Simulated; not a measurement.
# Monolayer H-WS2: surface electronic structure, part 3 of 3

Wanted: the bands by layer, the work function or ionisation potential, and valence spectra of monolayer H-WS2.

From the literature, measured:
- Spin–orbit splitting, valence band splitting at K: 0.42 eV (k-resolved PEEM (microARPES), EDC fits; transferred single layer on hBN flake, annealed in UHV). “Imaging microscopic electronic contrasts at the interface of single-layer WS2 with oxide and boron nitride substrates”, 2019, arxiv:1903.10400.
- Band energy, valence band maximum at K above the local valence band maximum at Gamma: 0.2 eV (k-resolved PEEM (microARPES), EDC fits; transferred single layer; same offset found on SiO2, TiO2 and hBN; one value quoted for all three substrates (hBN, SiO2, TiO2); bands strongly broadened on the oxides). “Imaging microscopic electronic contrasts at the interface of single-layer WS2 with oxide and boron nitride substrates”, 2019, arxiv:1903.10400.
- Spin–orbit splitting, W 4f core-level spin-orbit splitting (4f5/2 - 4f7/2): 2.14 eV (high-resolution XPS, photon energy 140 eV; singly-oriented epitaxial single layer on Au(111), growth GR2; 300 K; Core-level doublet separation from peak fit, not the valence-band splitting). “Growth and Structure of Singly-Oriented Single-Layer Tungsten Disulfide on Au(111)”, 2018, arxiv:1806.04928.

DFT, PBEsol, plane-wave PAW, default files, scalar-relativistic (the session's first sound run).

So far, gap on the k-mesh (eV): step 3 (relaxing the atoms) 1.99.

**4. Layer-resolved bands, DOS and potential (continued)**

Regions along c: top from 10.2 to 14.6 Å, middle from 8.3 to 9.8 Å.

States with weight above 0.08 nearest the zero at K of the zone, within the window kept, -6.7 to 5.0 eV (levels that the program groups as degenerate share a row):

| E (eV) | weight, total | weight, top | weight, middle |
| --- | --- | --- | --- |
| -6.01 | 1.00 | 0.24 | 0.28 |
| -5.53 | 1.00 | 0.32 | 0.13 |
| -4.65 | 1.00 | 0.28 | 0.26 |
| -3.91 | 1.00 | 0.26 | 0.40 |
| -3.36 | 1.00 | 0.40 | 0.06 |
| -2.46 | 1.00 | 0.30 | 0.27 |
| 0.00 | 1.00 | 0.11 | 0.71 |
| 2.04 | 1.00 | 0.04 | 0.76 |
| 3.25 | 1.00 | 0.27 | 0.41 |
| 4.20 | 1.00 | 0.14 | 0.62 |

States with weight above 0.08 nearest the zero at Γ of the zone, within the window kept, -6.7 to 5.0 eV (levels that the program groups as degenerate share a row):

| E (eV) | weight, total | weight, top | weight, middle |
| --- | --- | --- | --- |
| -6.58 | 1.00 | 0.23 | 0.48 |
| -2.82 | 2.00 | 0.24 | 1.24 |
| -2.27 | 1.00 | 0.32 | 0.16 |
| -1.52 | 2.00 | 0.40 | 0.76 |
| -0.21 | 1.00 | 0.21 | 0.37 |
| 3.04 | 2.00 | 0.50 | 0.69 |
| 3.20 | 2.00 | 0.62 | 0.65 |

States with weight above 0.08 nearest the zero at M of the zone, within the window kept, -6.7 to 5.0 eV (levels that the program groups as degenerate share a row):

| E (eV) | weight, total | weight, top | weight, middle |
| --- | --- | --- | --- |
| -5.37 | 1.00 | 0.34 | 0.14 |
| -4.55 | 1.00 | 0.23 | 0.44 |
| -3.43 | 1.00 | 0.21 | 0.34 |
| -2.23 | 1.00 | 0.33 | 0.21 |
| -1.12 | 1.00 | 0.34 | 0.14 |
| -0.98 | 1.00 | 0.17 | 0.50 |
| 3.11 | 1.00 | 0.03 | 0.89 |
| 3.48 | 1.00 | 0.13 | 0.61 |
| 4.08 | 1.00 | 0.21 | 0.37 |
| 4.89 | 1.00 | 0.26 | 0.42 |

The largest force component on a free atom is 0.050 eV/Å, a little over the usual target of 0.03 eV/Å.

**5. With spin–orbit coupling**

This step: DFT, PBEsol, plane-wave PAW, default files, with spin-orbit coupling.

Spin–orbit coupling splits and shifts levels of heavy atoms, so the bands are solved again with spinors.

The input, input.yaml:

```yaml
crystal:
  lattice:
    - [3.1236822711, 0.0, 0.0]
    - [-1.5618411356, 2.7051882001, 0.0]
    - [0.0, 0.0, 18.1272518865]
  atoms:
    - { symbol: S, position: [0.6666666667, 0.3333333333, 0.5868173197] }
    - { symbol: W, position: [0.3333333333, 0.6666666667, 0.500068464] }
    - { symbol: S, position: [0.6666666667, 0.3333333333, 0.4133158603] }
kpoints:
  mp_grid: { grid: [12, 12, 1] }
  band_path:
    path:
      - [0.3333333333333, 0.3333333333333, 0.0]
      - [0.0, 0.0, 0.0]
      - [0.5, 0.0, 0.0]
      - [0.3333333333333, 0.3333333333333, 0.0]
    npoints: 20
scf:
  occupations: { method: fermi_dirac, width: 0.02 }
  n_extra_bands: 16
hamiltonian:
  xc: pbesol
  pseudopotentials: { kind: paw_fr }
output:
  forces: true
  write_potential: true
  volumetric_format: []
  fatbands: true
magnetization:
  noncollinear: true
  spin_orbit: true
```

Launch:

```bash
$ dft run input.yaml --threads 2 --pin off --max-ram 4096MiB --backend cpu --events-out ev --progress --plain --runs-dir out
```

Numbers of over 12 decimals in the logs are rounded to 6 here.

The log of the run:

```text
[...]
non-collinear run that drives no moment, with spin-orbit: no starting moment large enough to seed its density (crystal.atoms[].spin), no starting occupations that ask for one, no magnetisation constraint and no magnetic field, so the semilocal B_xc is pinned to zero
Crystal: 3 atoms, lattice volume = 153.178 Å³
Basis set: ecut = 420 eV, 2989 PW (Γ), exchange–correlation on 48×48×250 points (8 copies of the dense FFT grid, shifted against one another)
Bands: 42, of which v1, the nominal top of the filled ones, is band 26 counted from 1 (25 counted from 0)
Symmetry: 12 space group operations + 12 with time reversal
[...]
k-points: 19 of 144 (time reversal used)
Projection manifold: j_resolved (fully-relativistic pseudo-atomic orbitals)
[...]
SCF iter   1: F=—  HF=-12053.594370 eV  |F-HF|=—  |Δ(HF+E_count)|=         —  Δρ=2.63e-2  dr2=1.27e0  dr2_m=0.00e0 (ungated)  ethr=3.10e-3  |M|=0.00e0 ∫|m|=0.00e0 μB  |m|>n=0.0e0 m-floor=0.0e0 τ_xc=0.0e0  β_m=0.30  ⟨swp⟩=12.3  Hψ=5825  notcnv=0  defer=58
[...]
SCF iter  10: F=-12053.167895 eV  HF=-12053.167895 eV  |F-HF|=9.66e-9  |Δ(HF+E_count)|=   6.15e-8  Δρ=2.23e-6  dr2=1.13e-8  dr2_m=0.00e0 (ungated)  ethr=3.85e-10  |M|=0.00e0 ∫|m|=0.00e0 μB  |m|>n=0.0e0 m-floor=0.0e0 τ_xc=0.0e0  ⟨swp⟩=25.7  Hψ=7999  notcnv=0
SCF 1 converged in 10 iterations: F = -12053.167895 eV  dr2 = 1.13e-8
[...]
SCF converged after 10 iterations
Magnetization: |M| = 0.0000 μB,  M = (+0.0000, +0.0000, +0.0000) μB
Absolute magnetization: 0.0000 μB (∫|m|)
  site 0: m = (+0.0000, +0.0000, +0.0000) μB, |m| = 0.0000 μB  (R = 0.99 Å)
  site 1: m = (+0.0000, +0.0000, +0.0000) μB, |m| = 0.0000 μB  (R = 0.99 Å)
  site 2: m = (+0.0000, +0.0000, +0.0000) μB, |m| = 0.0000 μB  (R = 0.99 Å)
Free energy (F): -12053.167895 eV
[...]
Internal energy: -12053.167895 eV  (E = F + TS)
E sigma→0 (E₀):  -12053.167895 eV
Fermi energy:    1.111209 eV
[...]
--- Forces (eV/Å), atoms counted from 1 ---
  atom   1  S      0.00000000     0.00000000     0.04492296
  atom   2  W      0.00000000     0.00000000     0.00000000
  atom   3  S      0.00000000     0.00000000    -0.04492296
  max |Σ_I F_I| component: 4.63e-17 eV/Å
--- Band table (eV; the first three rows and the last of 19) ---
  k-point 0: bands = [... 22 lower, -1.3180, -1.3180, -0.0906, -0.0906, 3.0537, 3.0537, 3.1035, 3.1035, ... 12 higher]
  k-point 1: bands = [... 22 lower, -1.2720, -1.2720, -0.1360, -0.1360, 2.8711, 2.8711, 3.0589, 3.0589, ... 12 higher]
  k-point 2: bands = [... 22 lower, -1.3226, -1.3226, -0.3695, -0.3695, 2.4226, 2.4226, 2.9504, 2.9504, ... 12 higher]
  k-point 18: bands = [... 22 lower, -2.4079, -2.3388, -0.1095, 0.2998, 2.0764, 2.1188, 3.3336, 3.3765, ... 12 higher]
```

The job ended after 85 s (2 threads of AMD EPYC 7R43, shared host; peak memory 0.79 GiB; 2.8 min of CPU time).

Numbers from this step:

| Property | Result |
| --- | --- |
| free energy | -12053.1679 eV |
| Fermi energy | 1.111 eV |
| gap on the k-mesh | 1.645 eV |
| gap on the path | 1.645 eV |
| least direct gap on the path | 1.777 eV |
| valence top on path | 0 eV |
| ionisation potential, upper face | 5.500 eV |
| upper vacuum level less the lowest empty level (Kohn–Sham affinity) | 3.855 eV |
| ionisation potential, lower face | 5.500 eV |

The electronic bands at the labelled points (eV, zero at the valence-band maximum; v1 is the highest filled band, c1 the lowest empty one):

| point | v4 | v3 | v2 | v1 | c1 | c2 | c3 | c4 |
| --- | --- | --- | --- | --- | --- | --- | --- | --- |
| K | -2.71 | -2.64 | -0.41 | 0.00 | 1.78 | 1.82 | 3.03 | 3.08 |
| Γ | -1.62 | -1.62 | -0.39 | -0.39 | 2.75 | 2.75 | 2.80 | 2.80 |
| M | -1.44 | -1.44 | -1.09 | -1.09 | 2.80 | 2.80 | 3.30 | 3.30 |
| K | -2.71 | -2.64 | -0.41 | 0.00 | 1.78 | 1.82 | 3.03 | 3.08 |

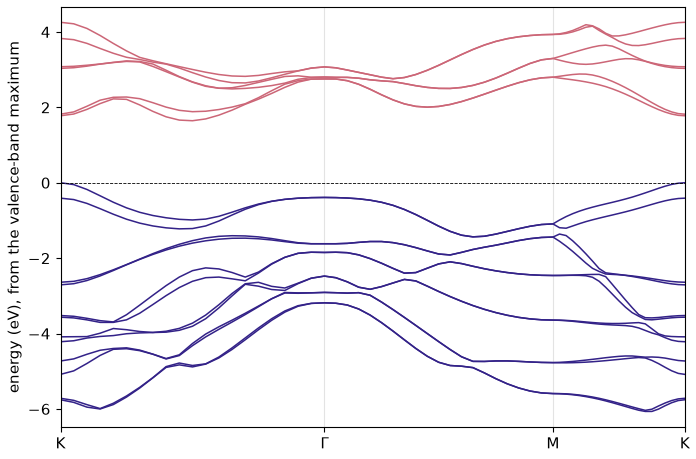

Electronic bands along the path; lines of filled and empty bands in two colours.

Side by side:

| quantity | this run | base run | difference |
| --- | --- | --- | --- |
| ionisation potential, upper face (eV) | 5.4999 | 5.7128 | -0.213 |
| upper vacuum level less the lowest empty level (Kohn–Sham affinity) (eV) | 3.8551 | 3.7231 | 0.132 |
| gap on the k-mesh (eV) | 1.6448 | 1.9897 | -0.345 |

One result that differs is the gap on the k-mesh, 1.64 eV against 1.99 eV.

**6. Density and potential on the grid**

This step: DFT, PBEsol, plane-wave PAW, default files, scalar-relativistic.

The density, the localisation function and the potential are written on the grid, to look at the bonding.

The input, input.yaml:

```yaml
crystal:
  lattice:
    - [3.1236822711, 0.0, 0.0]
    - [-1.5618411356, 2.7051882001, 0.0]
    - [0.0, 0.0, 18.1272518865]
  atoms:
    - { symbol: S, position: [0.6666666667, 0.3333333333, 0.5868173197] }
    - { symbol: W, position: [0.3333333333, 0.6666666667, 0.500068464] }
    - { symbol: S, position: [0.6666666667, 0.3333333333, 0.4133158603] }
kpoints:
  mp_grid: { grid: [12, 12, 1] }
scf:
  occupations: { method: fermi_dirac, width: 0.02 }
  n_extra_bands: 8
hamiltonian:
  xc: pbesol
  pseudopotentials: { kind: paw }
output:
  forces: true
  write_density: true
  write_potential: true
  elf: true
  volumetric_format: npy
```

The log of the run:

```text
[...]
Crystal: 3 atoms, lattice volume = 153.178 Å³
Basis set: ecut = 420 eV, 2989 PW (Γ), exchange–correlation on 48×48×250 points (8 copies of the dense FFT grid, shifted against one another)
Bands: 21, of which v1, the nominal top of the filled ones, is band 13 counted from 1 (12 counted from 0)
Symmetry: 12 space group operations
[...]
k-points: 19 of 144 (time reversal used)
[...]
SCF iter   1: F=—  HF=-12029.060824 eV  |F-HF|=—  |Δ(HF+E_count)|=         —  Δρ=5.70e-3  dr2=1.17e-1  ethr=1.77e-3  ⟨swp⟩=9.4  Hψ=2842  notcnv=0
[...]
SCF iter   8: F=-12029.049578 eV  HF=-12029.049578 eV  |F-HF|=1.71e-9  |Δ(HF+E_count)|=   1.23e-8  Δρ=5.09e-7  dr2=3.50e-10  ethr=1.79e-10  ⟨swp⟩=11.4  Hψ=2996  notcnv=0
SCF 1 converged in 8 iterations: F = -12029.049578 eV  dr2 = 3.50e-10
[...]
SCF converged after 8 iterations
[...]
Free energy (F): -12029.049578 eV
[...]
Internal energy: -12029.049578 eV  (E = F + TS)
E sigma→0 (E₀):  -12029.049578 eV
Fermi energy:    1.070236 eV
[...]
--- Forces (eV/Å), atoms counted from 1 ---
  atom   1  S     -0.00000000     0.00000000     0.04957814
  atom   2  W      0.00000000     0.00000000     0.00000000
  atom   3  S     -0.00000000     0.00000000    -0.04957814
  max |Σ_I F_I| component: 3.24e-17 eV/Å
--- Band table (eV; the first three rows and the last of 19) ---
  k-point 0: bands = [... 9 lower, -2.1780, -1.4322, -1.4322, -0.1273, 3.1322, 3.1322, 3.2911, 3.2911, ... 4 higher]
  k-point 1: bands = [... 9 lower, -2.5435, -1.6272, -1.2848, -0.1677, 2.9595, 3.0179, 3.1776, 3.3595, ... 4 higher]
  k-point 2: bands = [... 9 lower, -2.2738, -2.0786, -1.3183, -0.3931, 2.4636, 2.9359, 3.0184, 3.8732, ... 4 higher]
  k-point 18: bands = [... 9 lower, -3.8236, -3.2731, -2.3699, 0.0867, 2.1227, 3.3398, 4.2879, 5.9685, ... 4 higher]
```

Elapsed: 4.2 s, on 2 threads; peak memory 0.45 GiB; 8.1 s of CPU time.

Numbers from this step:

```yaml
free_energy: -12029.0496 eV
fermi_energy: 1.070 eV
gap_on_the_k_mesh: 1.990 eV
ionisation_potential_upper_face: 5.713 eV
upper_vacuum_level_less_the_lowest_empty_level_kohn_sham_affinity: 3.723 eV
ionisation_potential_lower_face: 5.713 eV
```

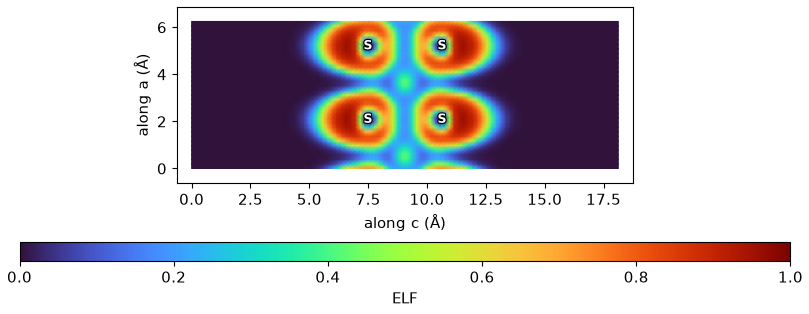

ELF in the ca plane at fractional y = 0.333, with atoms of S within 0.2 Å of it. It is the smooth field of the valence electrons, not physical close to the nuclei.

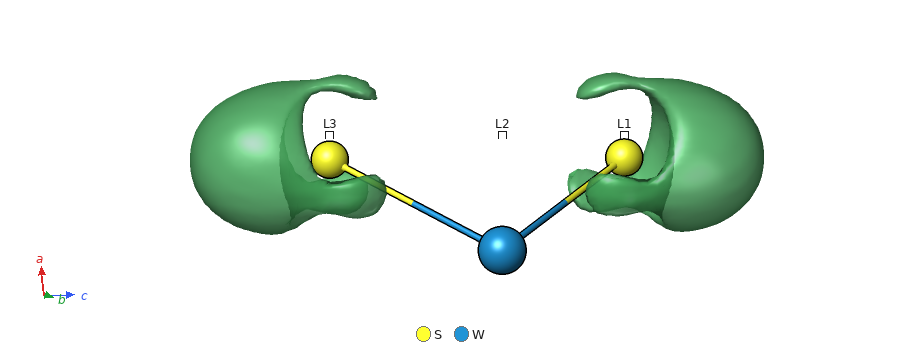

Surface of ELF = 0.85.

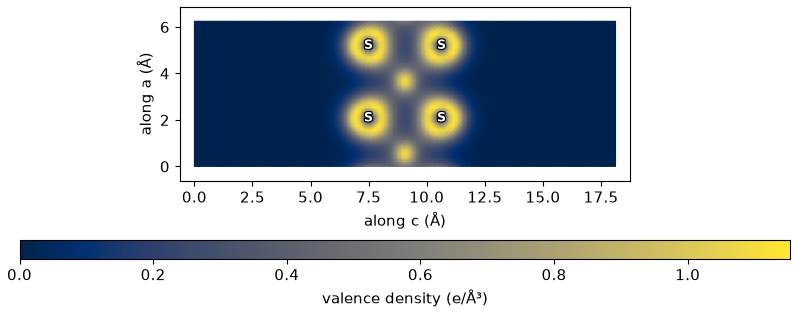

Valence density in the ca plane at fractional y = 0.333, with atoms of S within 0.2 Å of it. It is the smooth field of the valence electrons, not physical close to the nuclei.

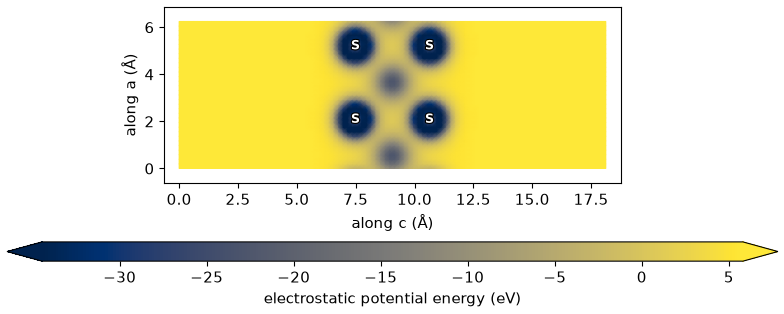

Electrostatic potential energy in the ca plane at fractional y = 0.333, with atoms of S within 0.2 Å of it. With pseudopotentials it is smooth inside the atoms' cores, unlike the true potential.

**7. Spin texture**

This step: DFT, PBEsol, plane-wave PAW, default files, with spin-orbit coupling.

With spinors each state has a spin direction, which spin-resolved photoemission measures; a small grid round the zone centre shows its winding.

The input, input.yaml:

```yaml
crystal:
  lattice:
    - [3.1236822711, 0.0, 0.0]
    - [-1.5618411356, 2.7051882001, 0.0]
    - [0.0, 0.0, 18.1272518865]
  atoms:
    - { symbol: S, position: [0.6666666667, 0.3333333333, 0.5868173197] }
    - { symbol: W, position: [0.3333333333, 0.6666666667, 0.500068464] }
    - { symbol: S, position: [0.6666666667, 0.3333333333, 0.4133158603] }
kpoints:
  mp_grid: { grid: [12, 12, 1] }
  band_path:
    path:
      - [-0.0745724, -0.0272954, 0.0]
      - [-0.0559293, -0.036617, 0.0]
      - [-0.0372862, -0.0459385, 0.0]
      - [-0.0186431, -0.0552601, 0.0]
      - [0.0, -0.0645816, 0.0]
      - [0.0186431, -0.0739032, 0.0]
      # [... 73 more points ...]
      - [0.0559293, 0.036617, 0.0]
      - [0.0745724, 0.0272954, 0.0]
    npoints: 1
scf:
  occupations: { method: fermi_dirac, width: 0.02 }
  n_extra_bands: 16
hamiltonian:
  xc: pbesol
  pseudopotentials: { kind: paw_fr }
output:
  forces: true
  write_potential: true
  volumetric_format: []
  fatbands: true
magnetization:
  noncollinear: true
  spin_orbit: true
```

The log of the run:

```text
[...]
Crystal: 3 atoms, lattice volume = 153.178 Å³
Basis set: ecut = 420 eV, 2989 PW (Γ), exchange–correlation on 48×48×250 points (8 copies of the dense FFT grid, shifted against one another)
Bands: 42, of which v1, the nominal top of the filled ones, is band 26 counted from 1 (25 counted from 0)
Symmetry: 12 space group operations + 12 with time reversal
[...]
k-points: 19 of 144 (time reversal used)
Projection manifold: j_resolved (fully-relativistic pseudo-atomic orbitals)
[...]
SCF iter   1: F=—  HF=-12053.594370 eV  |F-HF|=—  |Δ(HF+E_count)|=         —  Δρ=2.63e-2  dr2=1.27e0  dr2_m=0.00e0 (ungated)  ethr=3.10e-3  |M|=0.00e0 ∫|m|=0.00e0 μB  |m|>n=0.0e0 m-floor=0.0e0 τ_xc=0.0e0  β_m=0.30  ⟨swp⟩=12.3  Hψ=5825  notcnv=0  defer=58
[...]
SCF iter  10: F=-12053.167895 eV  HF=-12053.167895 eV  |F-HF|=9.66e-9  |Δ(HF+E_count)|=   6.15e-8  Δρ=2.23e-6  dr2=1.13e-8  dr2_m=0.00e0 (ungated)  ethr=3.85e-10  |M|=0.00e0 ∫|m|=0.00e0 μB  |m|>n=0.0e0 m-floor=0.0e0 τ_xc=0.0e0  ⟨swp⟩=25.7  Hψ=7999  notcnv=0
SCF 1 converged in 10 iterations: F = -12053.167895 eV  dr2 = 1.13e-8
[...]
SCF converged after 10 iterations
Magnetization: |M| = 0.0000 μB,  M = (+0.0000, +0.0000, +0.0000) μB
Absolute magnetization: 0.0000 μB (∫|m|)
  site 0: m = (+0.0000, +0.0000, +0.0000) μB, |m| = 0.0000 μB  (R = 0.99 Å)
  site 1: m = (+0.0000, +0.0000, +0.0000) μB, |m| = 0.0000 μB  (R = 0.99 Å)
  site 2: m = (+0.0000, +0.0000, +0.0000) μB, |m| = 0.0000 μB  (R = 0.99 Å)
Free energy (F): -12053.167895 eV
[...]
Internal energy: -12053.167895 eV  (E = F + TS)
E sigma→0 (E₀):  -12053.167895 eV
Fermi energy:    1.111209 eV
[...]
--- Forces (eV/Å), atoms counted from 1 ---
  atom   1  S      0.00000000     0.00000000     0.04492296
  atom   2  W      0.00000000     0.00000000     0.00000000
  atom   3  S      0.00000000     0.00000000    -0.04492296
  max |Σ_I F_I| component: 4.63e-17 eV/Å
--- Band table (eV; the first three rows and the last of 19) ---
  k-point 0: bands = [... 22 lower, -1.3180, -1.3180, -0.0906, -0.0906, 3.0537, 3.0537, 3.1035, 3.1035, ... 12 higher]
  k-point 1: bands = [... 22 lower, -1.2720, -1.2720, -0.1360, -0.1360, 2.8711, 2.8711, 3.0589, 3.0589, ... 12 higher]
  k-point 2: bands = [... 22 lower, -1.3226, -1.3226, -0.3695, -0.3695, 2.4226, 2.4226, 2.9504, 2.9504, ... 12 higher]
  k-point 18: bands = [... 22 lower, -2.4079, -2.3388, -0.1095, 0.2998, 2.0764, 2.1188, 3.3336, 3.3765, ... 12 higher]
```

Run time: 83 s. Hardware: 2 threads; peak memory 0.86 GiB; 2.7 min of CPU time.

This step gave:

```
free energy                                                         : -12053.1679 eV
Fermi energy                                                        : 1.111 eV
gap on the k-mesh                                                   : 1.645 eV
ionisation potential, upper face                                    : 5.500 eV
upper vacuum level less the lowest empty level (Kohn–Sham affinity) : 3.855 eV
ionisation potential, lower face                                    : 5.500 eV
```

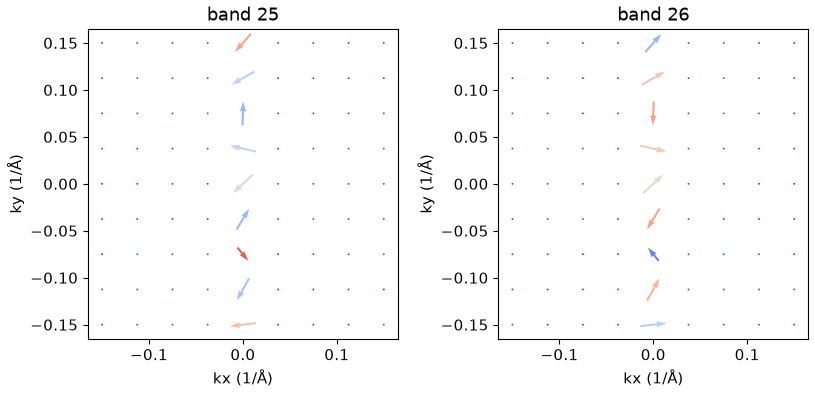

Spin of the bands with the largest spin expectation: arrows in the plane, colour for the normal part (red up, blue down).

Over the map, band 25 has a mean tangential spin of +0.02, a mean radial spin of +0.01 and a mean |σz| of 0.88, mostly out of the plane. Bands are counted by energy, so a crossing mixes characters, and in degenerate pairs only the sum is defined.

**8. Results**

```
ionisation potential          : 5.71 eV
electron affinity (Kohn–Sham) : 3.72 eV
```

The valence top of monolayer H-WS2 lies 5.71 eV below the vacuum and the lowest empty level 3.72 eV without spin–orbit coupling (5.50 and 3.86 eV with it). The gap on the path is indirect, from K to a point between K and Γ; with spin–orbit coupling it is indirect, from K to a point between K and Γ, 1.64 eV. The scalar-relativistic gap is 0.69 eV wider than in the crystal as given, the usual direction, since the bands that disperse along the stacking narrow in few sheets; relaxation of the sheet may add to it. At 1486.7 eV the valence spectrum has its highest listed peaks within 13 eV at 0.8 eV (W 5d), 2.1 eV (W 5d), 3.5 eV (W 5d), 4.4 eV (W 5d) and 12.6 eV (S 3s). The shell named is the one with most of the intensity, cross sections included, not always the one with most states there. With spin-orbit coupling on, the ionisation potential moves from 5.71 to 5.50 eV. Against experiment, the spin–orbit splitting of the valence top at K is 0.41 eV here and 0.42 eV measured (“Imaging microscopic electronic contrasts at the interface of single-layer WS2 with oxide and boron nitride substrates”, 2019, arxiv:1903.10400), alike to 0.05 eV. Against experiment, the valence top at K less that at Γ, with spin–orbit coupling, is 0.39 eV here and 0.20 eV measured (“Imaging microscopic electronic contrasts at the interface of single-layer WS2 with oxide and boron nitride substrates”, 2019, arxiv:1903.10400), 0.19 eV higher in the calculation. The measured sheets lay on substrates, which the free-standing cell leaves out. The affinity uses the Kohn–Sham gap, which is too small, so the true affinity is lower and the true ionisation potential usually higher.

[Logs are printed without paths, hosts, clocks, repeated set-up lines and the standing remarks that a program may print on its own settings, such as how far it seeks lower states.]

[Hosts, paths, dates, database ids (printed as entryN), source tags and the programs' standing remarks are cut or masked in the printed files.]

[Maps of the electrostatic potential energy from the program leave out the sawtooth potential of an applied field or a dipole correction, so their vacuum need not be flat; work functions include it.]
